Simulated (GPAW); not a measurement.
# Quasiparticle gap of CuCl (R3m) in GPAW

Aim: the G0W0 gap of CuCl (R3m) on LDA, step by step.

Method: LDA and many-body steps on it, plane waves, in GPAW 26.7.0.

**1. Set-up**

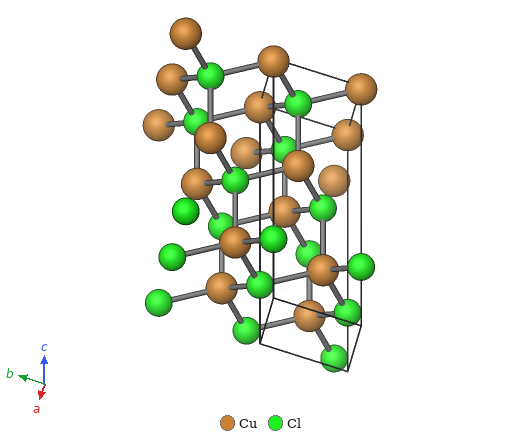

The starting structure, seen from a free direction (copper orange, chlorine green). 2×2×1 cells are drawn. This picture shows the conventional cell, with its axes. Bonds to atoms that aren't drawn are left out. Some periodic images of atoms are drawn too.

The cell and positions are those that the Materials Project relaxed with its own functionals (PBE, PBE+U or r2SCAN), kept fixed. This is not the form that CuCl usually takes at ambient conditions.

**2. Ground state**

This step: GPAW 26.7.0; DFT, LDA, plane waves, PAW.

The ground-state density comes first.

The input, run.py:

```python
import json
import numpy as np
from gpaw.mpi import world
from ase import Atoms
from gpaw import GPAW, PW, FermiDirac

atoms = Atoms(['Cu', 'Cl'],
    cell=[[1.9171589926, 1.1068722605, 3.0685595079],
      [-1.9171589926, 1.1068722605, 3.0685595079],
      [0.0000000000, -2.2137445210, 3.0685595079]],
    scaled_positions=[[0.9872940000, 0.9872940000, 0.9872940000],
      [0.2457060000, 0.2457060000, 0.2457060000]],
    pbc=(True, True, True))
calc = GPAW(mode=PW(600),
    xc='LDA',
    kpts={'size': (8, 8, 8), 'gamma': True},
    occupations=FermiDirac(0.001),
    nbands=-7,
    convergence={'density': 1e-6, 'bands': -3},
    maxiter=100,
    txt='gs.txt')
atoms.calc = calc
res = {'energy': atoms.get_potential_energy()}
kpts = calc.get_ibz_k_points()
res['kpts'] = kpts
res['eigenvalues'] = [calc.get_eigenvalues(kpt=k) for k in range(len(kpts))]
res['n_electrons'] = calc.get_number_of_electrons()
calc.write('gs.gpw')

if world.rank == 0:
    with open('result.json', 'w') as f:
        json.dump(res, f, default=lambda x: x.tolist())
```

Command:

```bash
$ mpirun -n 4 gpaw python run.py
```

Output:

```text
__  _  _
 | _ |_)|_||  |
 |__||  | ||/\| - 26.7.0

Input parameters:
  mode=PW(ecut=600.0),
  convergence={'density': 1e-06, 'bands': -3},
  kpts=MonkhorstPack(size=(8, 8, 8), gamma=True),
  maxiter=100,
  nbands=-7,
  occupations=Occupations(name='fermi-dirac', width=0.001, fixmagmom=False),
  xc=XC(name='LDA')
  [... matrices ...]
Diagonalizing LCAO Hamiltonian
Converting LCAO to pw mode

       Cu

       Cl

Atoms  # Å, Bohr magnetons
|   | symbol |         x |        y |        z |    initial magnetic moments |
| 0 |     Cu | -0.000000 | 0.000000 | 9.088711 | ( 0.0000,  0.0000,  0.0000) |
| 1 |     Cl |  0.000000 | 0.000000 | 2.261890 | ( 0.0000,  0.0000,  0.0000) |

Unit cell  # Å
| periodic |         x |         y |        z |  lengths |    angles |
|      yes |  1.917159 |  1.106872 | 3.068560 | 3.783744 | 60.886275 |
|      yes | -1.917159 |  1.106872 | 3.068560 | 3.783744 | 60.886275 |
|      yes |  0.000000 | -2.213745 | 3.068560 | 3.783744 | 60.886275 |

Number of symmetries: 6
Symmetry operations  # r_c * U_cc + t_c -> r_c
|   | kind |            matrix            |
| 0 |  E   |  1, 0, 0,  0, 1, 0,  0, 0, 1 |
| 1 |  σ   |  1, 0, 0,  0, 0, 1,  0, 1, 0 |
| 2 |  σ   |  0, 1, 0,  1, 0, 0,  0, 0, 1 |
| 3 |  C3  |  0, 1, 0,  0, 0, 1,  1, 0, 0 |
| 4 |  C3  |  0, 0, 1,  1, 0, 0,  0, 1, 0 |
| 5 |  σ   |  0, 0, 1,  0, 1, 0,  1, 0, 0 |

BZ-sampling:
  Number of BZ points: 512
  Number of IBZ points: 65

  Monkhorst-Pack size: [8, 8, 8]
  Monkhorst-Pack shift: [0.0625, 0.0625, 0.0625]

K-points  # in reciprocal-cell coordinates
|     |                                coordinates |     weight |
|   0 | (  0.00000000,   0.00000000,   0.00000000) | 0.00195312 |
|   1 | (  0.12500000,   0.00000000,  -0.12500000) | 0.01171875 |
|   2 | (  0.12500000,   0.00000000,   0.00000000) | 0.01171875 |
|   3 | (  0.12500000,   0.12500000,  -0.12500000) | 0.01171875 |
|   4 | (  0.12500000,   0.12500000,   0.00000000) | 0.01171875 |
|   5 | (  0.12500000,   0.12500000,   0.12500000) | 0.00390625 |
|   6 | (  0.25000000,  -0.12500000,  -0.12500000) | 0.01171875 |
|   7 | (  0.25000000,   0.00000000,  -0.25000000) | 0.01171875 |
|   8 | (  0.25000000,   0.00000000,  -0.12500000) | 0.02343750 |
|   9 | (  0.25000000,   0.00000000,   0.00000000) | 0.01171875 |
| ... |                                            |            |
|  64 | (  0.50000000,   0.50000000,   0.50000000) | 0.00195312 |

Plane wave coefficients: 1322
Cutoff: 600.0 eV

Spin-components: 1 (collinear spins)
Bands:           16
Projectors:      11
Spin-degeneracy: 2
Datatype:        complex128

  Storage: CPU
  Wave functions: 21_881_600 bytes (5_470_400 per core)
  Projectors: 30_087_200 bytes (7_521_800 per core)
  [... matrices ...]
Parallelization:
  kpt:    4
  domain: 1
  band:   1

Density:
  Valence electrons: 18.0
  Components: 1
  Grid points: [24 24 24]
  Charge: 0.0  # |e|

Potential:
  Grid points: [24 24 24]

species:
  Cu:
    name:    Copper
    Z:       29.0
    valence: 11
    core:    18
    charge:  0.0  # [|e|]
    compensation charges:
      type: gauss
      rc: 0.33  # [Å]
      lmax: 2
    cutoffs:
      filter: 2.06  # [Å]
      core: 2.43  # [Å]
    projectors
    | kind |    occ | energy [eV] | rcut [Å] |
    |   4s |  1.000 |      -4.857 |    1.164 |
    |   4p |  0.000 |      -0.783 |    1.164 |
    |   3d | 10.000 |      -5.324 |    1.058 |
    |    s |        |      22.354 |    1.164 |
    |    p |        |      26.429 |    1.164 |
    |    d |        |      21.887 |    1.058 |

    Using partial waves for Cu as LCAO basis

  Cl:
    name:    Chlorine
    Z:       17.0
    valence: 7
    core:    10
    charge:  0.0  # [|e|]
    compensation charges:
      type: gauss
      rc: 0.25  # [Å]
      lmax: 2
    cutoffs:
      filter: 1.40  # [Å]
      core: 1.49  # [Å]
    projectors
    | kind |    occ | energy [eV] | rcut [Å] |
    |   3s |  2.000 |     -20.688 |    0.794 |
    |   3p |  5.000 |      -8.701 |    0.794 |
    |    s |        |       6.523 |    0.794 |
    |    p |        |      18.511 |    0.794 |
    |    d |        |       0.000 |    0.794 |

    Using partial waves for Cl as LCAO basis

Reference energy: -57470.226681  # eV

eigensolver:
  PPCG
  Converge bands: -3
  niter=2

density mixing:
  MSR1-Mixer
  Pratt-step length: 0.05
  Maximum mixing coefficient: 0.75
  Old densities: 10
  SVD Regularization: 0.005
  Good broyden scale: 1.0
  Trust region scale: 1.0
  Backstep threshold: 4.0
  History deletion threshold: 6.0
  Fourier metric: weight=20.0, sigma=0.015

occupation numbers:
  Fermi-Dirac:
    width: 0.0010  # eV

poisson solver:
  ecut: 4800.0  # eV

xc functional:
  name: None

Initialization done in: 0.831 s

convergence criteria:
- Maximum integral of absolute [dens]ity change: 1e-06 electrons / valence electron
- Maximum [total energy] change in last 3 cyles: 0.0005 eV / valence electron
- Maximum integral of absolute [eigenst]ate change: 4e-08 eV^2 / valence electron
maximum number of iterations: 100

SCF iterations
|iter     |     time |      energy | eigst |  dens |
|iter:   1|  |   -7.857725 | +1.30 |       |
|iter:   2|  |   -7.812906 | -0.40 | -1.39 |
|iter:   3|  |   -7.679461 | -1.40 | -1.47 |
|iter:   4|  |   -7.672370 | -3.12 | -1.80 |
|iter:   5|  |   -7.667706 | -3.42 | -1.99 |
|iter:   6|  |   -7.667568c| -4.47 | -2.72 |
|iter:   7|  |   -7.667568c| -6.03 | -3.55 |
|iter:   8|  |   -7.667568c| -6.79 | -3.90 |
|iter:   9|  |   -7.667568c| -7.30 | -5.20 |
|iter:  10|  |   -7.667568c| -7.94c| -5.54 |
|iter:  11|  |   -7.667568c| -8.64c| -6.28c|

Converged in 11 steps
SCF loop duration: 5.378 s (0.489 s/step)
Energy contributions relative to reference atoms: (reference = -57470.226681)
  [... matrices ...]
Energy contributions:
  Kinetic:           0.829573
  Coulomb:          -1.629329
  Zero:              0.015353
  External:          0.000000
  Xc:               -6.883165
  Entropy:          -0.000000
  Spinorbit:         0.000000
  ----------------------------
  Free energy:      -7.667568
  Extrapolated:     -7.667568

dipole moment: (0.000000, -0.000000, 13.186780)  # |e|*Ang

Fermi level: 4.396
Eigenvalues  # (at kpt = [0.000, 0.000, 0.000])
| band index |      eig [eV] | occ [0-2] |
|          0 |       -12.871 |     2.000 |
|          1 |        -0.951 |     2.000 |
|          2 |        -0.951 |     2.000 |
|          3 |        -0.705 |     2.000 |
|          4 |         2.429 |     2.000 |
|          5 |         2.429 |     2.000 |
|          6 |         3.928 |     2.000 |
|          7 |         4.056 |     2.000 |
|          8 |         4.056 |     2.000 |
|          9 |         4.468 |     0.000 |
|         10 |        10.532 |     0.000 |
|         11 |        10.532 |     0.000 |
|         12 |        10.851 |     0.000 |
|         13 |        15.529 |     0.000 |
|         14 |        15.529 |     0.000 |
|         15 |        16.552 |     0.000 |

Gap: 0.411 eV
Transition (v -> c):
  (s=0, k=0, n=8, [0.00, 0.00, 0.00]) -> (s=0, k=0, n=9, [0.00, 0.00, 0.00])
No difference between direct/indirect transitions
# Writing to gs.gpw (mode='')
  [... matrices ...]
```

Wall time 7.5 s (4 MPI ranks of Arm Neoverse V2, shared host); peak memory 0.67 GiB; 30 s of CPU time.

This step gave:

```yaml
total_energy: -7.668 eV
gap: 0.4114 eV
k_of_the_valence_top: 0, 0, 0
k_of_the_conduction_bottom: 0, 0, 0
least_direct_gap: 0.4114 eV
```

The gap is direct, at Γ.

**3. Bands along the symmetry lines**

The cheap functional maps the bands first; the places of the edges decide which points the dearer methods must see.

The input, run.py:

```python
import json
import numpy as np
from gpaw.mpi import world
from gpaw import GPAW

path = [[0.000000, 0.000000, 0.000000],
    [0.062500, 0.062500, 0.062500],
    [0.125000, 0.125000, 0.125000],
    [0.187500, 0.187500, 0.187500],
    [0.250000, 0.250000, 0.250000],
    [0.312500, 0.312500, 0.312500],
    [0.375000, 0.375000, 0.375000],
    [0.437500, 0.437500, 0.437500],
    [0.500000, 0.500000, 0.500000],
    [0.530824, 0.469176, 0.500000],
    [0.561648, 0.438352, 0.500000],
    [0.592471, 0.407529, 0.500000],
    [0.623295, 0.376705, 0.500000],
    [0.654119, 0.345881, 0.500000],
    [0.684943, 0.315057, 0.500000],
    [0.715767, 0.284233, 0.500000],
    [0.746590, 0.253410, 0.500000],
    [0.500000, -0.253410, 0.253410],
    [0.500000, -0.221733, 0.221733],
    [0.500000, -0.190057, 0.190057],
    [0.500000, -0.158381, 0.158381],
    [0.500000, -0.126705, 0.126705],
    [0.500000, -0.095029, 0.095029],
    [0.500000, -0.063352, 0.063352],
    [0.500000, -0.031676, 0.031676],
    [0.500000, 0.000000, 0.000000],
    [0.437500, 0.000000, 0.000000],
    [0.375000, 0.000000, 0.000000],
    [0.312500, 0.000000, 0.000000],
    [0.250000, 0.000000, 0.000000],
    [0.187500, 0.000000, 0.000000],
    [0.125000, 0.000000, 0.000000],
    [0.062500, 0.000000, 0.000000],
    [0.000000, 0.000000, 0.000000],
    [0.047088, -0.047088, 0.000000],
    [0.094176, -0.094176, 0.000000],
    [0.141264, -0.141264, 0.000000],
    [0.188352, -0.188352, 0.000000],
    [0.235441, -0.235441, 0.000000],
    [0.282529, -0.282529, 0.000000],
    [0.329617, -0.329617, 0.000000],
    [0.376705, -0.376705, 0.000000],
    [0.623295, 0.000000, 0.376705],
    [0.607883, 0.000000, 0.392117],
    [0.592471, 0.000000, 0.407529],
    [0.577059, 0.000000, 0.422941],
    [0.561648, 0.000000, 0.438352],
    [0.546236, 0.000000, 0.453764],
    [0.530824, 0.000000, 0.469176],
    [0.515412, 0.000000, 0.484588],
    [0.500000, 0.000000, 0.500000],
    [0.437500, 0.000000, 0.437500],
    [0.375000, 0.000000, 0.375000],
    [0.312500, 0.000000, 0.312500],
    [0.250000, 0.000000, 0.250000],
    [0.187500, 0.000000, 0.187500],
    [0.125000, 0.000000, 0.125000],
    [0.062500, 0.000000, 0.062500],
    [0.000000, 0.000000, 0.000000]]
calc = GPAW('gs.gpw').fixed_density(kpts=path,
    symmetry='off',
    nbands=19,
    convergence={'bands': 15},
    txt='bands.txt')
res = {}
kpts = calc.get_ibz_k_points()
res['kpts'] = kpts
res['eigenvalues'] = [calc.get_eigenvalues(kpt=k) for k in range(len(kpts))]
res['n_electrons'] = calc.get_number_of_electrons()

if world.rank == 0:
    with open('result.json', 'w') as f:
        json.dump(res, f, default=lambda x: x.tolist())
```

Command:

```bash
$ mpirun -n 4 gpaw python run.py
```

Output:

```text
Diagonalizing LCAO Hamiltonian
Converting LCAO to pw mode
convergence criteria:
- Maximum integral of absolute [eigenst]ate change: 4e-08 eV^2 / valence electron
maximum number of iterations: 100

SCF iterations
|iter     |     time |      energy | eigst |  dens |
|iter:   1|  |             | +1.81 |       |
|iter:   2|  |             | +0.20 |       |
|iter:   3|  |             | -0.53 |       |
[...]
|iter:   7|  |             | -5.36 |       |
|iter:   8|  |             | -6.56 |       |
|iter:   9|  |             | -7.52c|       |
SCF steps: 9
  __  _  _
 | _ |_)|_||  |
 |__||  | ||/\| - 26.7.0

Input parameters:
  mode=PW(ecut=600.0),
  convergence={'bands': 15},
  gpts=array([24, 24, 24]),
  kpts=KPoints(kpts=array([[ 0.      ,  0.      ,  0.      ],
         [ 0.0625  ,  0.0625  ,  0.0625  ],
         [ 0.125   ,  0.125   ,  0.125   ],
         [ 0.1875  ,  0.1875  ,  0.1875  ],
[...]
[ 0.530824,  0.469176,  0.5     ],
         [ 0.561648,  0.438352,  0.5     ],
         [ 0.592471,  0.407529,  0.5     ],
[...]
[ 0.5     , -0.221733,  0.221733],
         [ 0.5     , -0.190057,  0.190057],
         [ 0.5     , -0.158381,  0.158381],
         [ 0.5     , -0.126705,  0.126705],
         [ 0.5     , -0.095029,  0.095029],
         [ 0.5     , -0.063352,  0.063352],
         [ 0.5     , -0.031676,  0.031676],
[...]
[ 0.329617, -0.329617,  0.      ],
         [ 0.376705, -0.376705,  0.      ],
         [ 0.623295,  0.      ,  0.376705],
         [ 0.607883,  0.      ,  0.392117],
         [ 0.592471,  0.      ,  0.407529],
[...]
[ 0.530824,  0.      ,  0.469176],
         [ 0.515412,  0.      ,  0.484588],
[...]
[ 0.125   ,  0.      ,  0.125   ],
         [ 0.0625  ,  0.      ,  0.0625  ],
         [ 0.      ,  0.      ,  0.      ]])),
  maxiter=100,
  nbands=19,
  occupations=Occupations(name='fermi-dirac', width=0.001, fixmagmom=False),
  parallel={},
  symmetry=Symmetry(point_group=False, time_reversal=False),
  xc=XC(name='LDA')
  [... matrices ...]
timing:  # [seconds]
  Total: 0.019  # ━━━━━━━━━━━━━━━━━━━━━━━━━━━━━━━━━━━━━━━━━━━━━━━━━━━━━━━━━━━
```

The job ended after 6.8 s (4 MPI ranks; peak memory 0.71 GiB).

Numbers from this step:

| Property | Result |
| --- | --- |
| gap | 0.4114 eV |
| k of the valence top | 0, 0, 0 |
| k of the conduction bottom | 0, 0, 0 |
| least direct gap | 0.4114 eV |

The gap is 0.411 eV, as in the run before at this level.

Electronic bands along the path, in eV, zero at the top of the highest filled band:

```tsv
point	band 6	band 7	band 8	band 9	band 10	band 11	band 12	band 13
Γ	-1.63	-0.13	0.00	0.00	0.41	6.48	6.48	6.79
T	-1.54	-1.42	-0.54	-0.54	2.61	6.76	6.84	6.84
H2	-1.72	-1.44	-1.24	-0.89	4.91	5.22	7.23	7.70
jump to H0	-1.72	-1.44	-1.24	-0.89	4.91	5.22	7.23	7.70
L	-1.55	-1.50	-0.71	-0.61	2.81	6.68	7.00	7.18
Γ	-1.63	-0.13	0.00	0.00	0.41	6.48	6.48	6.79
S0	-1.56	-1.49	-1.15	-0.99	4.17	4.97	7.95	9.14
jump to S2	-1.56	-1.49	-1.15	-0.99	4.17	4.97	7.95	9.14
F	-1.51	-1.44	-1.22	-1.20	3.25	4.37	8.62	10.90
Γ	-1.63	-0.13	0.00	0.00	0.41	6.48	6.48	6.79
```

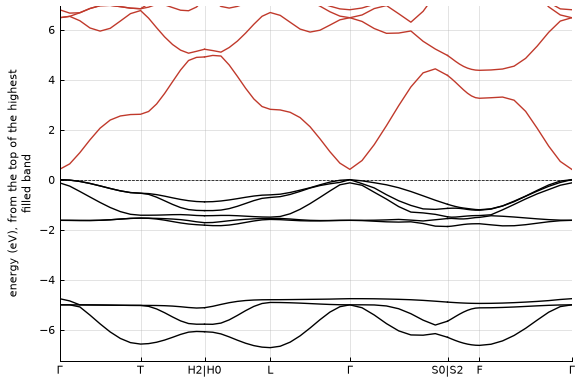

Electronic bands along the path; lines of filled and empty bands in two colours.

**4. Empty states on the mesh, 4×4×4 mesh, 260 bands**

The sums over transitions need many empty states on a uniform mesh; this step solves for them.

The input, run.py:

```python
import json
import numpy as np
from gpaw.mpi import world
from gpaw import GPAW

calc = GPAW('gs.gpw').fixed_density(kpts={'size': (4, 4, 4), 'gamma': True},
    parallel={'domain': 1, 'band': 1},
    txt='nscf.txt')
calc.diagonalize_full_hamiltonian(nbands=260)
calc.write('full.gpw', mode='all')
res = {}
kpts = calc.get_ibz_k_points()
res['kpts'] = kpts
res['eigenvalues'] = [calc.get_eigenvalues(kpt=k) for k in range(len(kpts))]
res['n_electrons'] = calc.get_number_of_electrons()

if world.rank == 0:
    with open('result.json', 'w') as f:
        json.dump(res, f, default=lambda x: x.tolist())
```

Command:

```bash
$ mpirun -n 4 gpaw python run.py
```

Output:

```text
Diagonalizing LCAO Hamiltonian
Converting LCAO to pw mode
convergence criteria:
- Maximum integral of absolute [eigenst]ate change: 4e-08 eV^2 / valence electron
maximum number of iterations: 100

SCF iterations
|iter     |     time |      energy | eigst |  dens |
|iter:   1|  |             | +1.32 |       |
|iter:   2|  |             | -0.01 |       |
|iter:   3|  |             | -1.01 |       |
[...]
|iter:  10|  |             | -6.69 |       |
|iter:  11|  |             | -7.34 |       |
|iter:  12|  |             | -7.94c|       |
SCF steps: 12
  __  _  _
 | _ |_)|_||  |
 |__||  | ||/\| - 26.7.0

Input parameters:
  mode=PW(ecut=600.0),
  convergence={'density': 1e-06, 'bands': -3},
  gpts=array([24, 24, 24]),
  kpts=MonkhorstPack(size=(4, 4, 4), gamma=True),
  maxiter=100,
  nbands=16,
  occupations=Occupations(name='fermi-dirac', width=0.001, fixmagmom=False),
  parallel={'domain': 1, 'band': 1},
  xc=XC(name='LDA')
Matrix size: 1315x1315
# Writing to full.gpw (mode='all')
  [... matrices ...]

timing:  # [seconds]
  Total: 8.449  # ━━━━━━━━━━━━━━━━━━━━━━━━━━━━━━━━━━━━━━━━━━━━━━━━━━━━━━━━━━━
```

Wall time 12 s (4 MPI ranks); peak memory 1.3 GiB.

This step gave:

| Property | Result |
| --- | --- |
| gap | 0.4114 eV |
| k of the valence top | 0, 0, 0 |
| k of the conduction bottom | 0, 0, 0 |
| least direct gap | 0.4114 eV |
| k points computed | 13 |
| lowest point of the top converged band, above the valence top | 184.9936 eV |

On this mesh the gap is 0.411 eV.

(Part 1 of 2 ends here.)

[Paths, hosts, dates, memory and timing lines, banners, echoed tables and standing remarks are left out of the program output.]

[Logs are printed without paths, hosts, clocks, repeated set-up lines and the standing remarks that a program may print on its own settings, such as how far it seeks lower states.]

[Runs of the session that timed out or met a known fault of the program may be left out.]

[Hosts, paths, dates, database ids (printed as entryN), source tags and the programs' standing remarks are cut or masked in the printed files.]
